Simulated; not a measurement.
Molecular dynamics of CH$_{8}$ClGeNSi (part 1 of 2)

The run: molecular dynamics of CH$_{8}$ClGeNSi, SMILES C[N]([GeH3])[SiH2]Cl. Method and program: UKS r2SCAN-d4/6-31G*.

The geometry comes from this level: PBE0-D4/def2-TZVP. Figures and captions count atoms from 1; the log counts them from 0 in places.

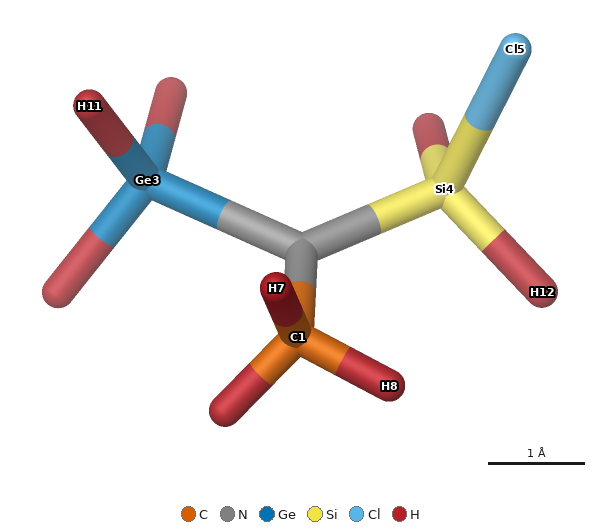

Figure 1. The starting structure (stick view, seen at an oblique angle; atoms are numbered from 1 in the order of the input). Sticks mark near contacts.

### The input
```yaml
crystal:
  periodic: [false, false, false]
  atoms:
    - {symbol: C, position_ang: [-1.393875, -0.541891, 0.344061]}
    - {symbol: N, position_ang: [-0.084148, 0.078495, 0.180659]}
    - {symbol: Ge, position_ang: [1.362571, -1.029753, 0.496252]}
    - {symbol: Si, position_ang: [0.041647, 1.560292, -0.641971]}
    - {symbol: Cl, position_ang: [-0.172568, 1.392009, -2.696938]}
    - {symbol: H, position_ang: [-1.469736, -1.040911, 1.315812]}
    - {symbol: H, position_ang: [-1.608163, -1.282739, -0.435204]}
    - {symbol: H, position_ang: [-2.183308, 0.214491, 0.306344]}
    - {symbol: H, position_ang: [1.242488, -1.536348, 1.944400]}
    - {symbol: H, position_ang: [2.635346, -0.202380, 0.287548]}
    - {symbol: H, position_ang: [1.318772, -2.232226, -0.465533]}
    - {symbol: H, position_ang: [-1.055318, 2.458228, -0.211861]}
    - {symbol: H, position_ang: [1.386790, 2.128030, -0.408766]}
basis:
  gaussian: {orbitals: "6-31G*"}
magnetization: {spin_polarized: true, initial_magnetization: 0}
hamiltonian: {xc: {name: r2SCAN}, dispersion: d4}
md: {timestep: 1 fs, n_steps: 20, ensemble: nve, temperature: 1000, initial_velocities: maxwell_boltzmann, seed: 883}
```

Machine: 4 threads of Arm Neoverse V2, 23 GiB of memory available, shared host.

Launch command:
```bash
dft run in.yaml --threads 4 --pin off --events-out ev --progress --plain --max-ram 11315MiB
```

### What the program printed
```
Functional definition: r2SCAN
  name "r2SCAN"
  cite "Furness, Kaplan, Ning, Perdew & Sun, J. Phys. Chem. Lett. 11, 8208 (2020) doi:10.1021/acs.jpclett.0c02405"
  cite "Furness, Kaplan, Ning, Perdew & Sun, J. Phys. Chem. Lett. 11, 9248 (2020) doi:10.1021/acs.jpclett.0c03077"
  parent r2scan
  parameter k0 = 0.174
  parameter k1 = 0.065
  parameter a1 = 4.9479
  exchange = r2scan_x(k0 = k0, k1 = k1, a1 = a1)
  correlation = r2scan_c
1499 factors; their error is unknown
mean field evaluation 1: about -79558.4281 eV, gradient 4.2e1 eV
mean field evaluation 2: about -79531.5862 eV, gradient 8.2e1 eV
mean field evaluation 4: about -79565.4622 eV, gradient 5.0e0 eV
mean field evaluation 8: about -79565.5601 eV, gradient 5.6e-2 eV
mean field evaluation 16: about -79565.4819 eV, gradient 1.1e-4 eV
mean field -79565.48187759 eV, -2923.9775275807 hartree, gradient 1.6e-5 eV, S^2 0.000000; 0 other end points of the search recorded, 0 dependent functions left out
the calculation of the forces begins
reference -79565.48189163 eV, -2923.9775280967 hartree; 42, 42 occupied and 77, 77 virtual orbitals, 1499 factors
md step     0: t =     0.00 fs  T =  1000.0 K  F+E_penalty+E_count = -79565.57165071 eV  E_kin = 1.421860 eV  conserved = -79564.14979073 eV  (31 SCF iters)
these checks for a lower state are left out or cut short: starts, cluster_reference, orbital_swaps, neighbouring_geometries, increment
1499 factors; their error is unknown
mean field -79565.39992092 eV, -2923.9745157289 hartree, gradient 1.3e-5 eV, S^2 0.000000; 0 other end points of the search recorded, 0 dependent functions left out
[... from here on the field's lines of each further geometry are left out, up to the last ...]
md step     1: t =     1.00 fs  T =   944.2 K  F+E_penalty+E_count = -79565.48951369 eV  E_kin = 1.342488 eV  conserved = -79564.14702556 eV  (33 SCF iters, 3 dispersion substeps)
md step     2: t =     2.00 fs  T =   811.3 K  F+E_penalty+E_count = -79565.29245711 eV  E_kin = 1.153598 eV  conserved = -79564.13885937 eV  (33 SCF iters, 3 dispersion substeps)
md step     3: t =     3.00 fs  T =   684.3 K  F+E_penalty+E_count = -79565.10456362 eV  E_kin = 0.972911 eV  conserved = -79564.13165262 eV  (33 SCF iters, 3 dispersion substeps)
md step     4: t =     4.00 fs  T =   634.0 K  F+E_penalty+E_count = -79565.03312921 eV  E_kin = 0.901438 eV  conserved = -79564.13169151 eV  (33 SCF iters, 3 dispersion substeps)
md step     5: t =     5.00 fs  T =   663.1 K  F+E_penalty+E_count = -79565.08007627 eV  E_kin = 0.942798 eV  conserved = -79564.13727779 eV  (33 SCF iters, 3 dispersion substeps)
md step     6: t =     6.00 fs  T =   718.5 K  F+E_penalty+E_count = -79565.16368508 eV  E_kin = 1.021619 eV  conserved = -79564.14206651 eV  (33 SCF iters, 3 dispersion substeps)
md step     7: t =     7.00 fs  T =   748.8 K  F+E_penalty+E_count = -79565.20793686 eV  E_kin = 1.064629 eV  conserved = -79564.14330755 eV  (33 SCF iters, 3 dispersion substeps)
md step     8: t =     8.00 fs  T =   735.4 K  F+E_penalty+E_count = -79565.18785001 eV  E_kin = 1.045581 eV  conserved = -79564.14226891 eV  (33 SCF iters, 3 dispersion substeps)
md step     9: t =     9.00 fs  T =   686.0 K  F+E_penalty+E_count = -79565.11598619 eV  E_kin = 0.975386 eV  conserved = -79564.14060042 eV  (33 SCF iters, 3 dispersion substeps)
md step    10: t =    10.00 fs  T =   619.2 K  F+E_penalty+E_count = -79565.01886534 eV  E_kin = 0.880410 eV  conserved = -79564.13845536 eV  (33 SCF iters, 3 dispersion substeps)
md step    11: t =    11.00 fs  T =   560.0 K  F+E_penalty+E_count = -79564.93198537 eV  E_kin = 0.796304 eV  conserved = -79564.13568160 eV  (34 SCF iters, 3 dispersion substeps)
md step    12: t =    12.00 fs  T =   537.4 K  F+E_penalty+E_count = -79564.89811453 eV  E_kin = 0.764156 eV  conserved = -79564.13395834 eV  (34 SCF iters, 3 dispersion substeps)
md step    13: t =    13.00 fs  T =   567.0 K  F+E_penalty+E_count = -79564.94180012 eV  E_kin = 0.806265 eV  conserved = -79564.13553499 eV  (34 SCF iters, 3 dispersion substeps)
md step    14: t =    14.00 fs  T =   631.8 K  F+E_penalty+E_count = -79565.03827522 eV  E_kin = 0.898350 eV  conserved = -79564.13992492 eV  (34 SCF iters, 3 dispersion substeps)
md step    15: t =    15.00 fs  T =   687.0 K  F+E_penalty+E_count = -79565.12100211 eV  E_kin = 0.976864 eV  conserved = -79564.14413844 eV  (33 SCF iters, 3 dispersion substeps)
md step    16: t =    16.00 fs  T =   690.0 K  F+E_penalty+E_count = -79565.12633726 eV  E_kin = 0.981044 eV  conserved = -79564.14529334 eV  (34 SCF iters, 3 dispersion substeps)
md step    17: t =    17.00 fs  T =   631.0 K  F+E_penalty+E_count = -79565.03903718 eV  E_kin = 0.897237 eV  conserved = -79564.14179982 eV  (33 SCF iters, 3 dispersion substeps)
md step    18: t =    18.00 fs  T =   548.6 K  F+E_penalty+E_count = -79564.91503768 eV  E_kin = 0.779963 eV  conserved = -79564.13507426 eV  (34 SCF iters, 3 dispersion substeps)
md step    19: t =    19.00 fs  T =   509.0 K  F+E_penalty+E_count = -79564.85479552 eV  E_kin = 0.723707 eV  conserved = -79564.13108901 eV  (33 SCF iters, 3 dispersion substeps)
the calculation of the forces begins
reference -79564.82768389 eV, -2923.9534864057 hartree; 42, 42 occupied and 77, 77 virtual orbitals, 1499 factors
1499 factors; their error is unknown
mean field evaluation 192: about -79564.8277 eV, gradient 3.3e-3 eV
mean field -79564.82766941 eV, -2923.9534858737 hartree, gradient 2.4e-5 eV, S^2 0.000000; 1 other end points of the search recorded, 0 dependent functions left out
the calculation of the forces begins
reference -79564.82768389 eV, -2923.9534864057 hartree; 42, 42 occupied and 77, 77 virtual orbitals, 1499 factors
md step    20: t =    20.00 fs  T =   549.0 K  F+E_penalty+E_count = -79564.91529864 eV  E_kin = 0.780659 eV  conserved = -79564.13463939 eV  (33 SCF iters, 3 dispersion substeps)
```

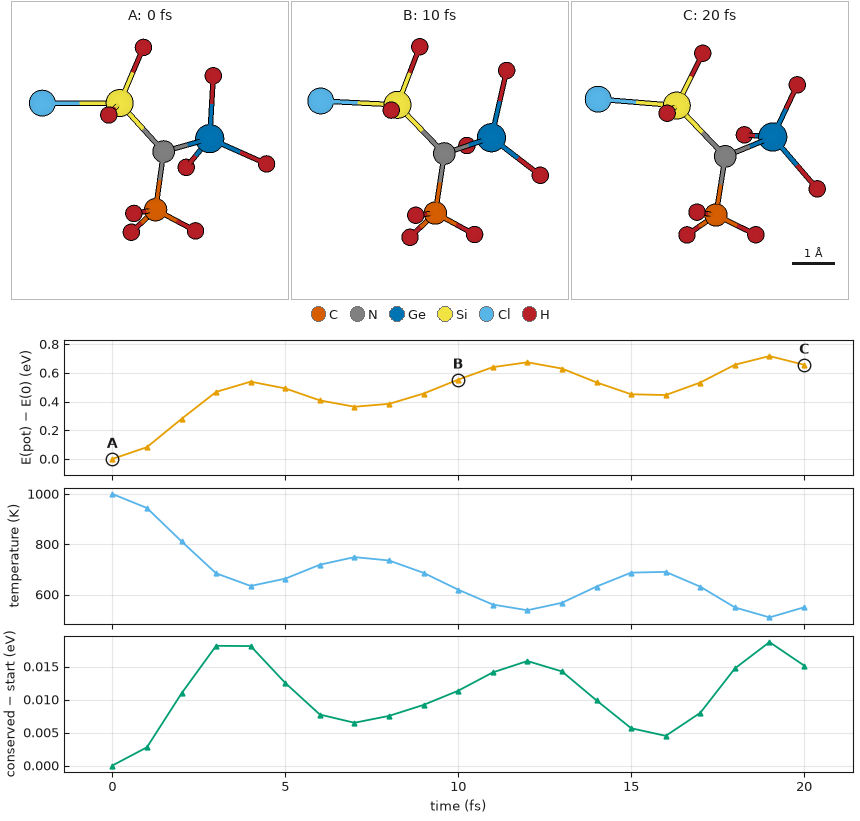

Figure 2. Frames of the molecular dynamics (ball-and-stick, seen at a tilt) above the curves, on which the letters mark them. The trajectory kept here has 21 frames over 20 fs. The temperature starts at 1000 K, ranges from 509 to 1000 K and averages 594 K over the second half. The potential energy ends 0.656 eV above its first value. The conserved quantity stays within 0.019 eV. After an unweighted best fit of the last frame on the first, the root-mean-square displacement is 0.39 Å, and H11 has moved furthest (0.80 Å).

```
Total energy: -79564.91531312 eV, -2923.9567067205 hartree
Atom 0 at    -1.584700    -0.469659     0.472244 Å, force     1.584838     1.194969    -0.657057 eV/Å
Atom 1 at    -0.181219     0.037351     0.256259 Å, force     0.634129     0.557757    -0.896561 eV/Å
Atom 2 at     1.435472    -1.064025     0.530896 Å, force    -4.008876    -0.204851     1.997519 eV/Å
Atom 3 at     0.014952     1.491305    -0.734870 Å, force    -0.711196    -0.395601     1.856453 eV/Å
Atom 4 at    -0.186525     1.502442    -2.782118 Å, force    -0.194773    -0.261285    -0.569483 eV/Å
Atom 5 at    -1.601047    -0.977214     1.419845 Å, force    -0.323896    -0.506784     0.455187 eV/Å
Atom 6 at    -1.857371    -1.088805    -0.371315 Å, force    -0.497401    -0.573970    -0.072509 eV/Å
Atom 7 at    -2.246686     0.416996     0.496715 Å, force     0.063918    -0.352509     0.119645 eV/Å
Atom 8 at     0.898443    -2.123533     1.673641 Å, force     0.610459     0.881883    -0.979172 eV/Å
Atom 9 at     2.395491    -0.111422     1.049844 Å, force     1.263525     1.024405     0.606934 eV/Å
Atom 10 at     1.886640    -1.777303    -0.638865 Å, force     0.588220    -0.953989    -1.658688 eV/Å
Atom 11 at    -1.023668     2.529466    -0.249978 Å, force     0.667614    -0.652909    -0.301066 eV/Å
Atom 12 at     1.419649     1.856716    -0.537287 Å, force     0.323438     0.242884     0.098798 eV/Å
Dipole moment:     0.078455    -0.330185     0.377103 e Å
```

### Trajectory as extended XYZ (Å, eV, eV/Å), 21 frames, from step=0 to step=20
```
13
Properties=species:S:1:pos:R:3:forces:R:3 step=0 time_fs=0.0 energy=-79565.57165 temperature=1000.0
C    -1.3939   -0.5419    0.3441   -0.1972  -0.1322   0.0316
N    -0.0841    0.0785    0.1807    0.0805   0.0384   0.1557
Ge    1.3626   -1.0298    0.4963    0.1300  -0.1101   0.0131
Si    0.0416    1.5603   -0.6420    0.0936   0.2492   0.0472
Cl   -0.1726    1.3920   -2.6969   -0.0333  -0.0042  -0.3230
H    -1.4697   -1.0409    1.3158    0.0110  -0.0596   0.1254
H    -1.6082   -1.2827   -0.4352   -0.0146  -0.0971  -0.1119
H    -2.1833    0.2145    0.3063   -0.0892   0.1012   0.0010
H     1.2425   -1.5363    1.9444   -0.0041  -0.0143   0.0352
H     2.6353   -0.2024    0.2875    0.0220   0.0153  -0.0021
H     1.3188   -2.2322   -0.4655    0.0051  -0.0423  -0.0227
H    -1.0553    2.4582   -0.2119   -0.0403   0.0298   0.0270
H     1.3868    2.1280   -0.4088    0.0364   0.0257   0.0235
13
Properties=species:S:1:pos:R:3:forces:R:3 step=1 time_fs=1.0 energy=-79565.48951 temperature=944.2
C    -1.4035   -0.5349    0.3480   -0.1888  -0.8299   0.3948
N    -0.0898    0.0825    0.1846    0.0142  -0.3726   0.2127
Ge    1.3670   -1.0316    0.4973   -0.6989  -0.1279   1.1106
Si    0.0403    1.5544   -0.6492   -0.5047   0.5910   0.2017
Cl   -0.1727    1.3980   -2.6993   -0.0696  -0.0388  -0.4005
H    -1.5056   -1.0592    1.3195    0.2564   0.2576  -0.1156
H    -1.6479   -1.2959   -0.4107    0.1794   0.1364  -0.1904
H    -2.1917    0.2077    0.3247   -0.2857   0.4267  -0.0653
H     1.2217   -1.5853    1.9678    0.0412   0.2306  -0.5248
H     2.6073   -0.2334    0.3163    0.7324   0.5703  -0.0437
H     1.3851   -2.1863   -0.4535   -0.1020  -0.6745  -0.5425
H    -1.0562    2.4856   -0.1980    0.2543  -0.2792  -0.1360
H     1.3683    2.1228   -0.4293    0.3719   0.1104   0.0990
13
Properties=species:S:1:pos:R:3:forces:R:3 step=2 time_fs=2.0 energy=-79565.29246 temperature=811.3
C    -1.4134   -0.5287    0.3523   -0.2847  -1.3654   0.6394
N    -0.0954    0.0863    0.1886   -0.0435  -0.7474   0.2585
Ge    1.3714   -1.0335    0.4986   -1.5478  -0.1679   2.0004
Si    0.0388    1.5487   -0.6564   -0.9639   0.8814   0.3407
Cl   -0.1728    1.4040   -2.7017   -0.1059  -0.0728  -0.4773
H    -1.5391   -1.0751    1.3221    0.4812   0.5219  -0.2709
H    -1.6859   -1.3078   -0.3880    0.3656   0.3721  -0.2498
H    -2.2028    0.2050    0.3424   -0.3644   0.6230  -0.1161
H     1.2013   -1.6320    1.9861    0.0876   0.4337  -0.9406
H     2.5863   -0.2590    0.3446    1.4167   1.1085  -0.0501
H     1.4504   -2.1468   -0.4466   -0.1568  -1.2344  -1.0263
H    -1.0546    2.5104   -0.1854    0.4649  -0.5288  -0.2707
H     1.3534    2.1186   -0.4489    0.6512   0.1761   0.1626
13
Properties=species:S:1:pos:R:3:forces:R:3 step=3 time_fs=3.0 energy=-79565.10456 temperature=684.3
C    -1.4234   -0.5235    0.3571   -0.5034  -1.5849   0.7495
N    -0.1010    0.0895    0.1928   -0.0840  -1.0649   0.2868
Ge    1.3755   -1.0354    0.5001   -2.1329  -0.2526   2.4789
Si    0.0369    1.5434   -0.6634   -1.1989   1.1195   0.4672
Cl   -0.1729    1.4099   -2.7043   -0.1420  -0.1055  -0.5528
H    -1.5679   -1.0860    1.3221    0.6581   0.6870  -0.2912
H    -1.7204   -1.3162   -0.3677    0.5186   0.5607  -0.3188
H    -2.2175    0.2082    0.3590   -0.2622   0.6245  -0.1539
H     1.1817   -1.6746    1.9954    0.1278   0.5811  -1.2031
H     2.5788   -0.2740    0.3724    1.8144   1.4533  -0.0034
H     1.5142   -2.1191   -0.4495   -0.1756  -1.5136  -1.2977
H    -1.0485    2.5301   -0.1754    0.5766  -0.6975  -0.3655
H     1.3447    2.1161   -0.4669    0.8035   0.1930   0.2040
13
Properties=species:S:1:pos:R:3:forces:R:3 step=4 time_fs=4.0 energy=-79565.03313 temperature=634.0
C    -1.4339   -0.5196    0.3625   -0.7792  -1.4574   0.7380
N    -0.1067    0.0920    0.1973   -0.1036  -1.3092   0.2927
Ge    1.3794   -1.0374    0.5019   -2.1938  -0.3632   2.4428
Si    0.0347    1.5384   -0.6703   -1.1704   1.3082   0.5852
Cl   -0.1731    1.4158   -2.7070   -0.1773  -0.1364  -0.6266
H    -1.5904   -1.0903    1.3193    0.7673   0.7315  -0.1698
H    -1.7499   -1.3191   -0.3504    0.6172   0.6655  -0.4111
H    -2.2346    0.2175    0.3741   -0.0084   0.4532  -0.1832
H     1.1633   -1.7116    1.9933    0.1574   0.6690  -1.3228
H     2.5887   -0.2751    0.4002    1.7202   1.4648   0.0863
H     1.5763   -2.1060   -0.4649   -0.2080  -1.3918  -1.2341
H    -1.0370    2.5431   -0.1690    0.5905  -0.7774  -0.4160
H     1.3438    2.1154   -0.4830    0.7879   0.1431   0.2185
13
Properties=species:S:1:pos:R:3:forces:R:3 step=5 time_fs=5.0 energy=-79565.08008 temperature=663.1
C    -1.4450   -0.5169    0.3685   -0.9898  -1.0550   0.6211
N    -0.1125    0.0936    0.2019   -0.1021  -1.4708   0.2728
Ge    1.3829   -1.0394    0.5040   -1.7194  -0.4404   1.9757
Si    0.0320    1.5338   -0.6770   -0.8943   1.4334   0.6927
Cl   -0.1733    1.4217   -2.7099   -0.2111  -0.1647  -0.6976
H    -1.6056   -1.0876    1.3149    0.7985   0.6525   0.0742
H    -1.7736   -1.3157   -0.3371    0.6498   0.6701  -0.5222
H    -2.2518    0.2310    0.3874    0.2958   0.1979  -0.2042
H     1.1465   -1.7422    1.9784    0.1727   0.6957  -1.3097
H     2.6150   -0.2621    0.4288    1.1662   1.1574   0.1793
H     1.6365   -2.1061   -0.4921   -0.2929  -0.9427  -0.8718
H    -1.0197    2.5486   -0.1665    0.5113  -0.7649  -0.4199
H     1.3503    2.1162   -0.4970    0.6152   0.0316   0.2095
```

Time and hardware: the run behind this (13 atoms in its input) took 1.9 min on 4 threads of Arm Neoverse V2. The machine was shared with other jobs. The program was a development build.
